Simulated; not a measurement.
# Molecular dynamics, with input and output: C$_{3}$H$_{9}$NO (part 1 of 3)

The run: molecular dynamics of C$_{3}$H$_{9}$NO, SMILES CC(N)CO. Method and program: RKS PBE/def2-SVP.

The geometry comes from this level: PBE0-D4/def2-TZVP. Figures and captions count atoms from 1; the log counts them from 0 in places.

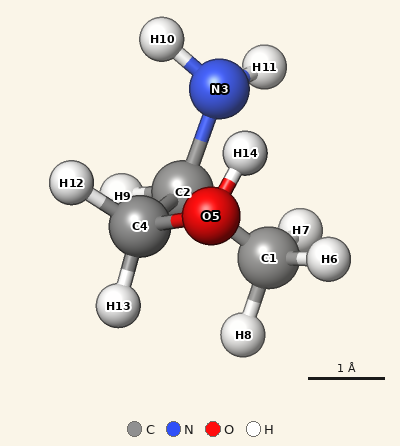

The input geometry (ball-and-stick view, seen at a tilt; atoms are numbered from 1 in the order of the input). Bond lengths as drawn: C–C 1.52 to 1.53 Å, C–H 1.09 to 1.10 Å, C–N 1.46 Å, C–O 1.40 Å, H–N 1.01 Å and H–O 0.97 Å.

### The input
```yaml
crystal:
  periodic: [false, false, false]
  atoms:
    - {symbol: C, position_ang: [-1.370367, 0.496006, 0.066625]}
    - {symbol: C, position_ang: [-0.201604, -0.445598, -0.150087]}
    - {symbol: N, position_ang: [0.361249, -0.823867, 1.145071]}
    - {symbol: C, position_ang: [0.922523, 0.218092, -0.939682]}
    - {symbol: O, position_ang: [1.494140, 1.277711, -0.218783]}
    - {symbol: H, position_ang: [-1.041570, 1.400112, 0.582306]}
    - {symbol: H, position_ang: [-2.152997, 0.019919, 0.664068]}
    - {symbol: H, position_ang: [-1.810343, 0.787662, -0.888923]}
    - {symbol: H, position_ang: [-0.550803, -1.314991, -0.728584]}
    - {symbol: H, position_ang: [0.963920, -1.633352, 1.060848]}
    - {symbol: H, position_ang: [-0.365794, -1.051043, 1.810284]}
    - {symbol: H, position_ang: [1.681371, -0.541349, -1.189497]}
    - {symbol: H, position_ang: [0.537814, 0.618706, -1.881574]}
    - {symbol: H, position_ang: [1.519561, 0.962893, 0.696827]}
basis:
  gaussian: {orbitals: def2-SVP}
hamiltonian: {xc: {name: PBE}}
md: {timestep: 0.5 fs, n_steps: 30, ensemble: nve, temperature: 700, initial_velocities: maxwell_boltzmann, seed: 294}
```

Run as:
```bash
dft run in.yaml --threads 4 --pin off --events-out ev --progress --plain --max-ram 10444MiB
```

### What the program printed
```
Functional definition: PBE
  name "PBE"
  cite "Perdew, Burke & Ernzerhof, Phys. Rev. Lett. 77, 3865 (1996) doi:10.1103/PhysRevLett.77.3865"
  parent pbe
  parameter kappa = 0.804
  parameter beta = 0.06672455060314922
  exchange = pbe_x(kappa = kappa, mu = beta*pi^2/3)
  correlation = pbe_c(beta = beta)
1311 factors; their error is unknown
mean field evaluation 1: about -6767.8385 eV, gradient 7.7e1 eV
mean field evaluation 2: about -6746.0846 eV, gradient 1.2e2 eV
mean field evaluation 4: about -6781.1008 eV, gradient 6.5e0 eV
mean field evaluation 8: about -6781.1871 eV, gradient 1.7e-1 eV
mean field evaluation 16: about -6781.1208 eV, gradient 4.0e-4 eV
mean field -6781.12083547 eV, -249.2015942946 hartree, gradient 3.1e-5 eV, S^2 0.000000; 0 other end points of the search recorded, 0 dependent functions left out
the calculation of the forces begins
reference -6781.12086809 eV, -249.2015954933 hartree; 21, 21 occupied and 94, 94 virtual orbitals, 1311 factors
md step     0: t =     0.00 fs  T =   700.0 K  F+E_penalty+E_count = -6781.12083547 eV  E_kin = 1.085784 eV  conserved = -6780.03505148 eV  (28 SCF iters)
these checks for a lower state are left out or cut short: starts, cluster_reference, orbital_swaps, neighbouring_geometries, increment
1311 factors; their error is unknown
mean field -6781.06049567 eV, -249.1993768479 hartree, gradient 2.2e-5 eV, S^2 0.000000; 0 other end points of the search recorded, 0 dependent functions left out
the calculation of the forces begins
reference -6781.06052826 eV, -249.1993780455 hartree; 21, 21 occupied and 94, 94 virtual orbitals, 1311 factors
md step     1: t =     0.50 fs  T =   661.6 K  F+E_penalty+E_count = -6781.06049567 eV  E_kin = 1.026229 eV  conserved = -6780.03426647 eV  (29 SCF iters)
[... from here on the SCF iterations and repeated set-up lines of each step are left out, up to the last step ...]
md step     2: t =     1.00 fs  T =   595.2 K  F+E_penalty+E_count = -6780.95552279 eV  E_kin = 0.923257 eV  conserved = -6780.03226585 eV  (29 SCF iters)
md step     3: t =     1.50 fs  T =   521.2 K  F+E_penalty+E_count = -6780.83826545 eV  E_kin = 0.808453 eV  conserved = -6780.02981250 eV  (29 SCF iters)
md step     4: t =     2.00 fs  T =   463.4 K  F+E_penalty+E_count = -6780.74700248 eV  E_kin = 0.718814 eV  conserved = -6780.02818806 eV  (29 SCF iters)
md step     5: t =     2.50 fs  T =   437.4 K  F+E_penalty+E_count = -6780.70681896 eV  E_kin = 0.678506 eV  conserved = -6780.02831302 eV  (30 SCF iters)
md step     6: t =     3.00 fs  T =   442.4 K  F+E_penalty+E_count = -6780.71617807 eV  E_kin = 0.686221 eV  conserved = -6780.02995702 eV  (29 SCF iters)
md step     7: t =     3.50 fs  T =   463.0 K  F+E_penalty+E_count = -6780.75013641 eV  E_kin = 0.718163 eV  conserved = -6780.03197384 eV  (29 SCF iters)
md step     8: t =     4.00 fs  T =   479.5 K  F+E_penalty+E_count = -6780.77698395 eV  E_kin = 0.743700 eV  conserved = -6780.03328425 eV  (30 SCF iters)
md step     9: t =     4.50 fs  T =   477.7 K  F+E_penalty+E_count = -6780.77456533 eV  E_kin = 0.741042 eV  conserved = -6780.03352322 eV  (30 SCF iters)
md step    10: t =     5.00 fs  T =   453.7 K  F+E_penalty+E_count = -6780.73661960 eV  E_kin = 0.703674 eV  conserved = -6780.03294566 eV  (30 SCF iters)
md step    11: t =     5.50 fs  T =   411.2 K  F+E_penalty+E_count = -6780.66979994 eV  E_kin = 0.637794 eV  conserved = -6780.03200551 eV  (29 SCF iters)
md step    12: t =     6.00 fs  T =   358.6 K  F+E_penalty+E_count = -6780.58720535 eV  E_kin = 0.556159 eV  conserved = -6780.03104593 eV  (30 SCF iters)
md step    13: t =     6.50 fs  T =   304.9 K  F+E_penalty+E_count = -6780.50310895 eV  E_kin = 0.472893 eV  conserved = -6780.03021570 eV  (29 SCF iters)
md step    14: t =     7.00 fs  T =   258.4 K  F+E_penalty+E_count = -6780.43039286 eV  E_kin = 0.400862 eV  conserved = -6780.02953096 eV  (30 SCF iters)
md step    15: t =     7.50 fs  T =   226.3 K  F+E_penalty+E_count = -6780.37993462 eV  E_kin = 0.350946 eV  conserved = -6780.02898859 eV  (30 SCF iters)
md step    16: t =     8.00 fs  T =   213.8 K  F+E_penalty+E_count = -6780.36034668 eV  E_kin = 0.331693 eV  conserved = -6780.02865417 eV  (29 SCF iters)
md step    17: t =     8.50 fs  T =   224.4 K  F+E_penalty+E_count = -6780.37681105 eV  E_kin = 0.348141 eV  conserved = -6780.02867052 eV  (29 SCF iters)
md step    18: t =     9.00 fs  T =   257.7 K  F+E_penalty+E_count = -6780.42890373 eV  E_kin = 0.399725 eV  conserved = -6780.02917905 eV  (29 SCF iters)
md step    19: t =     9.50 fs  T =   308.4 K  F+E_penalty+E_count = -6780.50857700 eV  E_kin = 0.478371 eV  conserved = -6780.03020567 eV  (29 SCF iters)
md step    20: t =    10.00 fs  T =   366.4 K  F+E_penalty+E_count = -6780.59995298 eV  E_kin = 0.568357 eV  conserved = -6780.03159624 eV  (29 SCF iters)
md step    21: t =    10.50 fs  T =   418.3 K  F+E_penalty+E_count = -6780.68187459 eV  E_kin = 0.648839 eV  conserved = -6780.03303539 eV  (29 SCF iters)
md step    22: t =    11.00 fs  T =   450.5 K  F+E_penalty+E_count = -6780.73292662 eV  E_kin = 0.698808 eV  conserved = -6780.03411843 eV  (30 SCF iters)
md step    23: t =    11.50 fs  T =   453.4 K  F+E_penalty+E_count = -6780.73779297 eV  E_kin = 0.703353 eV  conserved = -6780.03443950 eV  (29 SCF iters)
md step    24: t =    12.00 fs  T =   425.3 K  F+E_penalty+E_count = -6780.69345643 eV  E_kin = 0.659739 eV  conserved = -6780.03371734 eV  (29 SCF iters)
md step    25: t =    12.50 fs  T =   374.7 K  F+E_penalty+E_count = -6780.61315526 eV  E_kin = 0.581161 eV  conserved = -6780.03199385 eV  (29 SCF iters)
md step    26: t =    13.00 fs  T =   319.3 K  F+E_penalty+E_count = -6780.52507801 eV  E_kin = 0.495246 eV  conserved = -6780.02983246 eV  (29 SCF iters)
md step    27: t =    13.50 fs  T =   280.4 K  F+E_penalty+E_count = -6780.46323468 eV  E_kin = 0.435002 eV  conserved = -6780.02823286 eV  (29 SCF iters)
md step    28: t =    14.00 fs  T =   273.5 K  F+E_penalty+E_count = -6780.45227099 eV  E_kin = 0.424197 eV  conserved = -6780.02807372 eV  (29 SCF iters)
md step    29: t =    14.50 fs  T =   299.9 K  F+E_penalty+E_count = -6780.49455204 eV  E_kin = 0.465127 eV  conserved = -6780.02942507 eV  (29 SCF iters)
these checks for a lower state are left out or cut short: starts, cluster_reference, orbital_swaps, neighbouring_geometries, increment
1311 factors; their error is unknown
mean field -6780.56918417 eV, -249.1813214833 hartree, gradient 2.1e-5 eV, S^2 0.000000; 0 other end points of the search recorded, 0 dependent functions left out
the calculation of the forces begins
reference -6780.56921655 eV, -249.1813226734 hartree; 21, 21 occupied and 94, 94 virtual orbitals, 1311 factors
1311 factors; their error is unknown
mean field evaluation 256: about -6780.5356 eV, gradient 6.8e0 eV
mean field -6780.56918417 eV, -249.1813214833 hartree, gradient 3.4e-5 eV, S^2 0.000000; 1 other end points of the search recorded, 0 dependent functions left out
the calculation of the forces begins
reference -6780.56921655 eV, -249.1813226734 hartree; 21, 21 occupied and 94, 94 virtual orbitals, 1311 factors
md step    30: t =    15.00 fs  T =   346.7 K  F+E_penalty+E_count = -6780.56918417 eV  E_kin = 0.537720 eV  conserved = -6780.03146377 eV  (29 SCF iters)
```

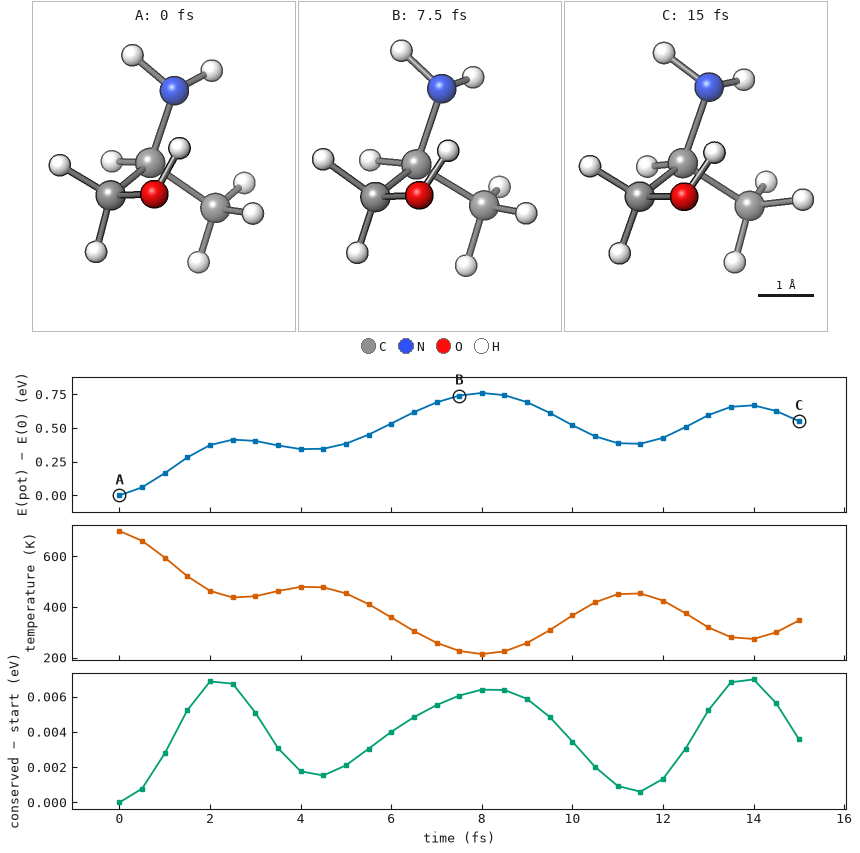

Frames of the molecular dynamics (ball-and-stick, seen at a tilt) above the curves, on which the letters mark them. The trajectory kept here has 31 frames over 15 fs. The temperature starts at 700 K, ranges from 214 to 700 K and averages 327 K over the second half. The potential energy ends 0.552 eV above its first value. The conserved quantity stays within 0.007 eV. After an unweighted best fit of the last frame on the first, the root-mean-square displacement is 0.19 Å, and H6 has moved furthest (0.43 Å).

```
Total energy: -6780.56921655 eV, -249.1813226734 hartree
Atom 0 at    -1.415594     0.472328     0.110081 Å, force     0.676969     0.288541     2.009728 eV/Å
Atom 1 at    -0.150235    -0.395357    -0.140031 Å, force    -0.052310     1.582445     1.191696 eV/Å
Atom 2 at     0.323023    -0.857625     1.219313 Å, force    -0.395244    -0.385706    -1.369400 eV/Å
Atom 3 at     0.984254     0.228778    -0.989958 Å, force    -1.884172     0.670452     0.261473 eV/Å
Atom 4 at     1.522128     1.296751    -0.281257 Å, force     0.358501     0.146494     0.866065 eV/Å
Atom 5 at    -1.332445     1.270359     0.954343 Å, force     0.363940    -0.807470    -1.271817 eV/Å
Atom 6 at    -2.224125    -0.195494     0.515820 Å, force     0.115785     0.195641    -0.552350 eV/Å
Atom 7 at    -1.686067     0.944707    -0.819808 Å, force    -0.663315     0.510665    -0.728042 eV/Å
Atom 8 at    -0.535635    -1.161762    -0.742914 Å, force    -0.745157    -2.234855    -1.222513 eV/Å
Atom 9 at     0.792369    -1.786346     1.057641 Å, force    -0.364990     0.686417     0.447016 eV/Å
Atom 10 at    -0.602544    -1.056684     1.667104 Å, force     0.950335    -0.177082     0.227065 eV/Å
Atom 11 at     1.670579    -0.568340    -1.230429 Å, force     1.212648    -0.973269    -0.092579 eV/Å
Atom 12 at     0.592155     0.540781    -2.015785 Å, force     0.077943     0.084031     0.822863 eV/Å
Atom 13 at     1.385070     0.984387     0.661168 Å, force     0.349066     0.413697    -0.589204 eV/Å
Dipole moment:    -0.355616    -0.529904     0.053717 e Å
```

### Trajectory as extended XYZ (Å, eV, eV/Å), 31 frames, from step=0 to step=30
```
14
Properties=species:S:1:pos:R:3:forces:R:3 step=0 time_fs=0.0 energy=-6781.12083 temperature=700.0
C    -1.3704    0.4960    0.0666    0.1005  -0.1766  -0.0434
C    -0.2016   -0.4456   -0.1501    0.0557   0.0765   0.2276
N     0.3612   -0.8239    1.1451    0.2704   0.6674  -0.0740
C     0.9225    0.2181   -0.9397    0.1384   0.2997   0.4182
O     1.4941    1.2777   -0.2188    0.0744   0.5919  -0.5433
H    -1.0416    1.4001    0.5823    0.2026   0.4572   0.2388
H    -2.1530    0.0199    0.6641   -0.4107  -0.2192   0.2968
H    -1.8103    0.7877   -0.8889   -0.2435   0.1611  -0.4671
H    -0.5508   -1.3150   -0.7286   -0.2309  -0.4498  -0.3482
H     0.9639   -1.6334    1.0608    0.3592  -0.5265  -0.0385
H    -0.3658   -1.0510    1.8103   -0.4429  -0.1776   0.4338
H     1.6814   -0.5413   -1.1895    0.3662  -0.4959  -0.2157
H     0.5378    0.6187   -1.8816   -0.1921   0.1597  -0.5473
H     1.5196    0.9629    0.6968   -0.0473  -0.3679   0.6622
14
Properties=species:S:1:pos:R:3:forces:R:3 step=1 time_fs=0.5 energy=-6781.06050 temperature=661.6
C    -1.3721    0.4949    0.0704    0.6258   0.1024   0.4317
C    -0.1972   -0.4419   -0.1527    0.1974   0.7173   0.8111
N     0.3606   -0.8247    1.1474    0.1466   0.5874   0.0803
C     0.9225    0.2160   -0.9425   -0.1990   0.8585   0.4484
O     1.4949    1.2776   -0.2204    0.0837   0.6212  -0.6531
H    -1.0475    1.4167    0.5890    0.0354  -0.0199   0.0836
H    -2.1608    0.0059    0.6382   -0.4980  -0.2699   0.5072
H    -1.8039    0.7857   -0.8693   -0.4616   0.3496  -1.0766
H    -0.5277   -1.2944   -0.7154   -0.5902  -1.1884  -0.8436
H     0.9508   -1.6457    1.0699    0.3532  -0.4803  -0.0843
H    -0.3817   -1.0601    1.8005   -0.2980  -0.0933   0.3081
H     1.6694   -0.5353   -1.1782    0.7612  -0.8661  -0.3757
H     0.5361    0.6176   -1.8909   -0.1075   0.0761  -0.3580
H     1.5135    0.9673    0.6954   -0.0490  -0.3947   0.7207
14
Properties=species:S:1:pos:R:3:forces:R:3 step=2 time_fs=1.0 energy=-6780.95552 temperature=595.2
C    -1.3738    0.4937    0.0742    1.0482   0.3252   0.8872
C    -0.1927   -0.4381   -0.1552    0.3188   1.3541   1.3920
N     0.3599   -0.8255    1.1497    0.0207   0.4298   0.2557
C     0.9224    0.2140   -0.9452   -0.4990   1.3895   0.4392
O     1.4956    1.2776   -0.2221    0.0952   0.6144  -0.6662
H    -1.0534    1.4332    0.5959   -0.1139  -0.4645  -0.0548
H    -2.1698   -0.0087    0.6136   -0.5279  -0.2865   0.6639
H    -1.7986    0.7845   -0.8522   -0.6514   0.5282  -1.6293
H    -0.5059   -1.2766   -0.7043   -0.9336  -1.9260  -1.3315
H     0.9386   -1.6592    1.0787    0.3045  -0.3685  -0.1250
H    -0.3984   -1.0695    1.7915   -0.1079   0.0058   0.1538
H     1.6593   -0.5312   -1.1677    1.1151  -1.1971  -0.5152
H     0.5341    0.6167   -1.9010   -0.0149  -0.0155  -0.1503
H     1.5074    0.9707    0.6956   -0.0539  -0.3887   0.6807
14
Properties=species:S:1:pos:R:3:forces:R:3 step=3 time_fs=1.5 energy=-6780.83827 temperature=521.2
C    -1.3752    0.4927    0.0782    1.3092   0.4845   1.2335
C    -0.1882   -0.4340   -0.1573    0.3731   1.8503   1.8829
N     0.3593   -0.8262    1.1521   -0.0961   0.2139   0.4294
C     0.9222    0.2123   -0.9478   -0.6998   1.8271   0.3935
O     1.4963    1.2776   -0.2240    0.1059   0.5754  -0.5871
H    -1.0596    1.4487    0.6027   -0.2368  -0.8479  -0.1639
H    -2.1800   -0.0240    0.5906   -0.4883  -0.2590   0.7608
H    -1.7948    0.7846   -0.8391   -0.7777   0.6685  -2.0403
H    -0.4864   -1.2634   -0.6964   -1.2104  -2.5281  -1.7261
H     0.9271   -1.6735    1.0872    0.2258  -0.2026  -0.1623
H    -0.4153   -1.0788    1.7828    0.1031   0.1119  -0.0054
H     1.6518   -0.5301   -1.1585    1.3736  -1.4352  -0.6190
H     0.5321    0.6158   -1.9115    0.0773  -0.1060   0.0565
H     1.5011    0.9732    0.6975   -0.0589  -0.3528   0.5475
```

Timing: the run behind this (14 atoms in its input) needed 36 s on 4 threads of Arm Neoverse V2. The host was shared, so the time is rough. The program was a development build.
